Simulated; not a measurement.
**GaP (P6_3mc): a many-body input that goes wrong, and its mend**

What is wrong with this input for GaP (P6_3mc)?

Method: G0W0 on r2SCAN, plane waves, PAW; PAW set soft_1.

### Step 1. Starting point

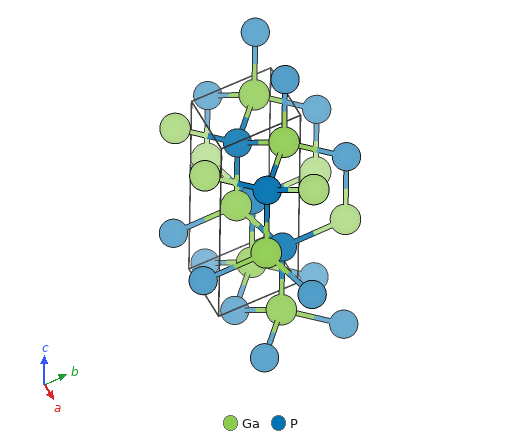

The starting structure, seen slightly off an axis (gallium green, phosphorus blue). 2×1×1 cells are drawn. Some periodic images of atoms are drawn too.

The cell and positions are those that the Materials Project relaxed with its own functionals (PBE, PBE+U or r2SCAN), kept fixed. This is not the form that GaP usually takes at ambient conditions.

### Step 2. First try

Input file input.yaml:

```yaml
crystal:
  lattice:
    - [3.8417188846, 0.0, 0.0]
    - [-1.9208594423, 3.3270261483, 0.0]
    - [0.0, 0.0, 6.33293273]
  atoms:
    - { symbol: Ga, position: [0.66666667, 0.33333333, 0.50005449] }
    - { symbol: Ga, position: [0.33333333, 0.66666667, 5.449e-05] }
    - { symbol: P, position: [0.66666667, 0.33333333, 0.87394551] }
    - { symbol: P, position: [0.33333333, 0.66666667, 0.37394551] }
kpoints:
  mp_grid: { grid: [2, 2, 2] }
hamiltonian:
  xc: r2scan
  pseudopotentials: { kind: paw, paw: { folder: soft_1 } }
scf:
  occupations: { method: fixed }
gw:
  n_empty_bands: 131
  ecut_chi: 80
  qp_bands: [v2, c2]
  qp_kpoints: band_edges
  screening: { model: contour_deformation }
```

The run is started by

```bash
> dft run input.yaml --threads 3 --pin off --max-ram 92160MiB --backend cuda --events-out ev --progress --plain --runs-dir out --devices 1 --max-vram 13GiB
```

Numbers of over 12 decimals in the logs are rounded to 6 here.

The program printed:

```text
GPUs: using 1 of 1 available (devices: 1).
Engine: dft, x86_64-unknown-linux-gnu
Pseudopotentials: kind: paw
Pseudopotential: Ga, paw, valence charge 13, recommended cutoff 500 eV (meta_gga), soft_1/Ga.paw
Pseudopotential: P, paw, valence charge 5, recommended cutoff 500 eV (meta_gga), soft_1/P.paw
Functional definition: r2SCAN
  parameter k0 = 0.174
  parameter k1 = 0.065
  parameter a1 = 4.9479
  exchange = r2scan_x(k0 = k0, k1 = k1, a1 = a1)
  correlation = r2scan_c
device memory: the entry about to start is reckoned to put 1.9 GiB on a device that reports 46.6 GiB free (of which the cap on the GPU budget leaves the run 13.0 GiB)
GPU FFT provider: cuFFT
GPU libraries: cuBLAS 13.8.2, cuFFT 12.4.0, cuSOLVER 12.3.4
Crystal: 4 atoms, lattice volume = 80.944 Å³
Basis set: ecut = 500 eV, 2033 PW (Γ), exchange–correlation on 120×120×192 points (64 copies of the dense FFT grid, shifted against one another)
Bands: 22, of which v1, the nominal top of the filled ones, is band 18 counted from 1 (17 counted from 0)
Symmetry: 12 space group operations
Space group: P63mc (ITA 186), of the structure as read, at distance tolerance 4.3e-5 Å
k-points: 4 of 8
Non-local potential: Ga, projectors of the file, l = 0: 2, l = 1: 2, l = 2: 3, l = 3: 1
Non-local potential: P, projectors of the file, l = 0: 2, l = 1: 2, l = 2: 1
PAW form: soft (Blöchl's): semilocal exchange-correlation on the pseudo side does not see the compensation charge
PAW frozen core: Ga, regenerated for the run's functional (the file was generated under x = pbe(κ = 0.804, μ = 0.219515), c = pbe(β = 0.066725))
PAW frozen core: P, regenerated for the run's functional (the file was generated under x = pbe(κ = 0.804, μ = 0.219515), c = pbe(β = 0.066725))
PAW one-centre angular grid: Ga, 590 points (default); XC on 160 Gauss nodes
PAW one-centre angular grid: P, 302 points (default); XC on 160 Gauss nodes
Initial density: superposition of atomic densities (chi_scale 0.1, normalization cell, long waves kept (reshape's long-wave potential 0.00 eV rms))
Initial wavefunctions: pseudopotential atomic-orbital guess
GPU buffer pool allocated for 43200 grid points (all kernels)
GPU transforms: local potential and band sums: pruned to the plane-wave sphere, on 30×30×48
Functional: x = r2scan, c = r2scan; τ floored in thin density (d = 2e-4 eV/Å³)
SCF iter   1: F=—  HF=-9098.805172 eV  |F-HF|=—  |Δ(HF+E_count)|=         —  Δρ=5.82e-2  dr2=2.08e0  dr2_τ=5.25e-2  ethr=3.10e-3  ⟨swp⟩=5.0  Hψ=368  notcnv=0  defer=8
preconditioner: auto → Resta (q_TF=auto, 2.384 Å⁻¹)  ε∞=4.2  [insulator: Δε(μ)=1.815 eV  Ē_g=13.834 eV  n_scr=22 (ndim 8)  ℏωp=24.8 eV  f_vac=0.000  ε∞_Penn≈4.2]
SCF iter   2: F=—  HF=-9098.676343 eV  |F-HF|=—  |Δ(HF+E_count)|=   1.29e-1  Δρ=3.33e-2  dr2=6.66e-1  dr2_τ=2.91e-3  ethr=3.10e-3  ⟨swp⟩=2.0  Hψ=135  notcnv=0  defer=8
SCF iter   3: F=—  HF=-9098.710606 eV  |F-HF|=—  |Δ(HF+E_count)|=   3.43e-2  Δρ=3.98e-3  dr2=2.05e-2  dr2_τ=3.80e-4  ethr=1.85e-3  ⟨swp⟩=2.0  Hψ=112  notcnv=0  defer=8
SCF iter   4: F=—  HF=-9098.711686 eV  |F-HF|=—  |Δ(HF+E_count)|=   1.08e-3  Δρ=1.42e-3  dr2=1.39e-3  dr2_τ=2.08e-5  ethr=5.70e-5  ⟨swp⟩=3.2  Hψ=144  notcnv=0  defer=8
SCF iter   5: F=—  HF=-9098.712435 eV  |F-HF|=—  |Δ(HF+E_count)|=   7.49e-4  Δρ=1.90e-4  dr2=2.40e-5  dr2_τ=6.06e-7  ethr=3.86e-6  ⟨swp⟩=3.0  Hψ=168  notcnv=0  defer=8
SCF iter   6: F=—  HF=-9098.712466 eV  |F-HF|=—  |Δ(HF+E_count)|=   3.12e-5  Δρ=8.86e-5  dr2=4.97e-6  dr2_τ=9.27e-8  ethr=6.67e-8  ⟨swp⟩=2.0  Hψ=160  notcnv=0  defer=2
SCF iter   7: F=—  HF=-9098.712456 eV  |F-HF|=—  |Δ(HF+E_count)|=   1.01e-5  Δρ=5.73e-5  dr2=2.00e-6  dr2_τ=2.32e-8  ethr=1.38e-8  ⟨swp⟩=2.0  Hψ=160  notcnv=0  defer=2
SCF iter   8: F=-9098.712457 eV  HF=-9098.712457 eV  |F-HF|=2.08e-8  |Δ(HF+E_count)|=   1.24e-6  Δρ=8.47e-6  dr2=6.80e-8  dr2_τ=7.53e-10  ethr=2.78e-10  ⟨swp⟩=5.0  Hψ=431  notcnv=0
SCF 1 converged in 8 iterations: F = -9098.712457 eV  dr2 = 6.80e-8
[...]
concurrent solve slots: 2 of 3 are kept, ahead of what memory takes: no pass of the eigensolver takes more rounds on 2
device memory: the entry about to start is reckoned to put 1.8 GiB on a device that reports 47.0 GiB free (of which the cap on the GPU budget leaves the run 13.0 GiB)
NSCF: frozen V_eff on 4 k-points
[...]
concurrent solve slots: 2 of 3 are kept, ahead of what memory takes: no pass of the eigensolver takes more rounds on 2
device memory: the entry about to start is reckoned to put 1.6 GiB on a device that reports 47.0 GiB free (of which the cap on the GPU budget leaves the run 13.0 GiB)
NSCF: frozen V_eff on 4 k-points
G₀W₀ screening: q 1/4
[... further progress lines ...]
device memory: the entry about to start is reckoned to put 0.6 GiB on a device that reports 46.8 GiB free (of which the cap on the GPU budget leaves the run 13.0 GiB)
NSCF: frozen V_eff on 1 k-points
device memory: the entry about to start is reckoned to put 0.6 GiB on a device that reports 46.8 GiB free (of which the cap on the GPU budget leaves the run 13.0 GiB)
NSCF: frozen V_eff on 1 k-points
SCF converged after 8 iterations
Free energy (F): -9098.712457 eV
Harris-Foulkes:  -9098.712457 eV  (|F-HF|=2.08e-8)
Internal energy: -9098.712457 eV  (E = F + TS)
E sigma→0 (E₀):  -9098.712457 eV
Fermi energy:    7.150612 eV
--- Per-component energies (eV) ---
  E_band       = -131.650149
  E_kinetic    = 364.977956
  E_local      = -3365.847652  (includes V_loc(G=0)·N_el)
  E_nonlocal   = -115.402677
  E_hartree    = 2044.233054
  E_xc         = -251.809466
  E_vxc        = -246.475341  (∫ρ·V_xc dr)
  E_paw        = -5150.439563  (= ΣΔE_a)
  E_vpaw       = -868.957605  (= ΣTr[D̂ρ^β])
  E_aug_tail   = 0.000064  (compensation charges beyond the density's cutoff)
  E_vtau       = 11.594698  (kinetic-family band-sum trace: ∫τ·v_τ [+ j·A + Jᵃ·Aᵃ] dr)
  E_ewald      = -2622.936358
  E_core_change = -1.487815  (= ΣΔE_core)
  E_smearing   = -0.000000  (= −TS)
  E_closure    = 0.000000  (closes the sum)
  Σ components = -9098.712457   (vs F -9098.712457, Δ=0.00e0)
--- Band table (eV) ---
  k-point 0: bands = [... 14 lower, 5.8218, 6.9936, 7.1506, 7.1506, 8.8330, 9.5148, 10.9829, 10.9829]
  k-point 1: bands = [... 14 lower, 6.3972, 6.3972, 6.3972, 6.3972, 9.6327, 9.6327, 11.7985, 11.7985]
  k-point 2: bands = [... 14 lower, 2.7609, 4.2381, 4.5750, 5.8690, 8.8488, 10.3707, 11.1593, 11.9919]
  k-point 3: bands = [... 14 lower, 4.8765, 4.8765, 4.9175, 4.9175, 9.0503, 9.0503, 10.4015, 10.4015]
--- G₀W₀: contour deformation, 6 samples at zero and on the imaginary axis and 1 off it, 8 q-points, 131 empty bands' worth ---
  eigenvalues of the whole cell's RPA ε∞ on this k-mesh (on a slab, of 1 + 4πα/V) = 14.0282, 24.4526, 24.4526; static W/v taken at q = 0 is 0.038468
  bands read: the sum over 149 bands ends inside a degenerate multiplet in 2 slots, whose members it reads at an even weight; the widest, k=1: bands 147 to 150 (counted from 1) at 3/4 each
  gw.qp_kpoints: band_edges: 4 of 4 stored k-points solved, in 1 pass; an edge of the gap read off the rows below is read off those points alone
    ik  band        ε_KS         Σx   Σc(E_QP)       V_xc       Z   E_QP_lin       E_QP  E_QP is
     0    17      7.1506   -18.2654     2.3492   -15.6773  0.7777     6.9112     6.9117  root
     0    18      7.1506   -18.2654     2.3492   -15.6773  0.7777     6.9112     6.9117  root
     0    19      8.8330    -8.1299    -4.6683   -13.0834  0.7888     9.1191     9.1183  root
     0    20      9.5148   -10.0412    -4.4786   -14.8344  0.7885     9.8304     9.8293  root
     1    17      6.3972   -17.9036     2.5904   -15.0534  0.7718     6.1367     6.1374  root
     1    18      6.3972   -17.9036     2.5904   -15.0534  0.7718     6.1367     6.1374  root
     1    19      9.6327    -7.9111    -4.8433   -13.0535  0.7826     9.9330     9.9318  root
     1    20      9.6327    -7.9111    -4.8433   -13.0535  0.7826     9.9330     9.9318  root
     2    17      4.5750   -15.3097     2.0113   -13.1157  0.7856     4.3889     4.3923  root
     2    18      5.8690   -17.3561     2.4553   -14.6507  0.7706     5.6177     5.6189  root
     2    19      8.8488    -6.7384    -4.3926   -11.2556  0.7967     8.9734     8.9733  root
     2    20     10.3707    -8.0160    -4.5987   -12.8743  0.7813    10.6308    10.6303  root
     3    17      4.9175   -16.9302     2.7427   -13.9212  0.7540     4.6521     4.6511  root
     3    18      4.9175   -16.9302     2.7427   -13.9212  0.7540     4.6521     4.6511  root
     3    19      9.0503    -7.7685    -4.1396   -12.0511  0.7986     9.1935     9.1932  root
     3    20      9.0503    -7.7685    -4.1396   -12.0511  0.7986     9.1935     9.1932  root
```

The job ended after 10 s (1 × NVIDIA H100 80GB HBM3 (shared by 6 runs) with 3 threads of AMD EPYC 7R13 (Zen 3), shared host; peak memory 1.2 GiB; 6.5 s of CPU time).

Reading the cycles: dr2 is the Hartree energy of the density residual (eV), the measure of convergence; HF is the Harris–Foulkes estimate of the energy, which meets the free energy F at convergence.

**What went wrong?**

The run ended normally, though the input holds a fault or crude settings.

The fault: G0W0 on a mesh far too coarse. So few points can't sample the density or the screening, and the band edges may lie elsewhere in the zone.

It printed a gap of 2.06 eV, which is an artefact of the settings.

### Step 3. A better input

G0W0 replaces the xc potential by the self-energy, built once from these orbitals. Only a window of levels is corrected, while the sums run over the empty bands that the input names. This step takes PAW set soft_1 files.

Edit input.yaml of step 2 so:

```diff
@@ -11,3 +11,3 @@
 kpoints:
-  mp_grid: { grid: [2, 2, 2] }
+  mp_grid: { grid: [6, 6, 4] }
 hamiltonian:
@@ -18,4 +18,4 @@
 gw:
-  n_empty_bands: 131
-  ecut_chi: 80
+  n_empty_bands: 241
+  ecut_chi: 120
   qp_bands: [v2, c2]
```

The program printed:

```text
GPUs: using 1 of 1 available (devices: 1).
[...]
GPU FFT provider: cuFFT
GPU libraries: cuBLAS 13.8.2, cuFFT 12.4.0, cuSOLVER 12.3.4
Crystal: 4 atoms, lattice volume = 80.944 Å³
Basis set: ecut = 500 eV, 2033 PW (Γ), exchange–correlation on 120×120×192 points (64 copies of the dense FFT grid, shifted against one another)
Bands: 22, of which v1, the nominal top of the filled ones, is band 18 counted from 1 (17 counted from 0)
[... 1 set-up line as in the run before ...]
[...]
k-points: 21 of 144 (time reversal used)
[...]
GPU buffer pool allocated for 43200 grid points (all kernels)
[...]
SCF iter   1: F=—  HF=-9100.929202 eV  |F-HF|=—  |Δ(HF+E_count)|=         —  Δρ=5.03e-2  dr2=1.36e0  dr2_τ=3.46e-2  ethr=3.10e-3  ⟨swp⟩=5.0  Hψ=1962  notcnv=0  defer=40
[...]
0    17      6.9940   -17.2038     1.2027   -15.6137  0.7777     6.6053     6.6066  root
     0    18      6.9940   -17.2038     1.2027   -15.6137  0.7777     6.6053     6.6066  root
     0    19      8.7318    -9.2411    -3.8232   -13.2498  0.7949     8.9176     8.9173  root
     0    20      9.3735   -10.5660    -4.0771   -14.8290  0.7895     9.5596     9.5593  root
     1    17      6.7527   -17.0569     1.2721   -15.3903  0.7770     6.3568     6.3582  root
     1    18      6.7527   -17.0569     1.2721   -15.3903  0.7770     6.3568     6.3582  root
     1    19      8.9390    -9.1465    -3.8762   -13.2139  0.7942     9.1306     9.1302  root
     1    20     10.1699    -9.8389    -4.2162   -14.2887  0.7846    10.4039    10.4033  root
[...]
20    17      5.1629   -16.3959     1.7241   -14.2551  0.7672     4.7441     4.7463  root
    20    18      5.1629   -16.3959     1.7241   -14.2551  0.7672     4.7441     4.7463  root
    20    19      9.8113    -8.3315    -4.0065   -12.5204  0.7922     9.9940     9.9937  root
    20    20      9.8113    -8.3315    -4.0065   -12.5204  0.7922     9.9940     9.9937  root
[key lines of the parts left out:]
SCF converged after 8 iterations
Free energy (F): -9100.929644 eV
Fermi energy:    6.993960 eV
```

Wall time 26 s (1 × NVIDIA H100 80GB HBM3 (shared by 6 runs) with 3 threads); peak memory 1.6 GiB; 41 s of CPU time.

Numbers from this step:

```yaml
bands_summed: 259
rpa_eps_infinity_on_this_mesh_eigenvalues: 8.667, 9.367, 9.367
plane_waves_in_the_screening_matrix: 245
q_points_in_the_mesh: 144
g0w0_gap_on_the_mesh: 2.270 eV
k_of_the_valence_top: 0, 0, 0
k_of_the_conduction_bottom: 0, -0.5, 0
starting_gap_on_the_mesh: 1.738 eV
z_at_the_valence_top: 0.7777
z_at_the_conduction_bottom: 0.7993
least_direct_g0w0_gap_on_the_computed_points: 2.311 eV
```

The gap on the mesh goes from 1.74 eV to 2.27 eV, a correction of +0.53 eV, though a band edge has moved to another state.

### Step 4. Results

| Quantity | Value |
| --- | --- |
| first try | converged after 10 s |
| better run | G0W0 gap on the mesh 2.27 eV (6×6×4 mesh, 241 empty bands, screening to 120 eV, PAW set soft_1 files) |

What this shows: The second run differs in: mesh, empty bands and screening cutoff (eV). Bands and cutoff are finite, so the gap is not at the basis limit. The miss can reach some tenths of an eV and take either sign; the mesh is an error of its own. The many-body steps are scalar-relativistic: spin-orbit coupling is not in them.

[Paths, hosts, dates, memory and timing lines, banners, echoed tables and standing remarks are left out of the program output.]

[Logs are printed without paths, hosts, clocks, repeated set-up lines and the standing remarks that a program may print on its own settings, such as how far it seeks lower states.]

[Runs of the session that timed out or met a known fault of the program may be left out.]

[Cells called generated may have been cut or substituted from an entry of the Crystallography Open Database or the Materials Project.]

[Hosts, paths, dates, database ids (printed as entryN), source tags and the programs' standing remarks are cut or masked in the printed files.]
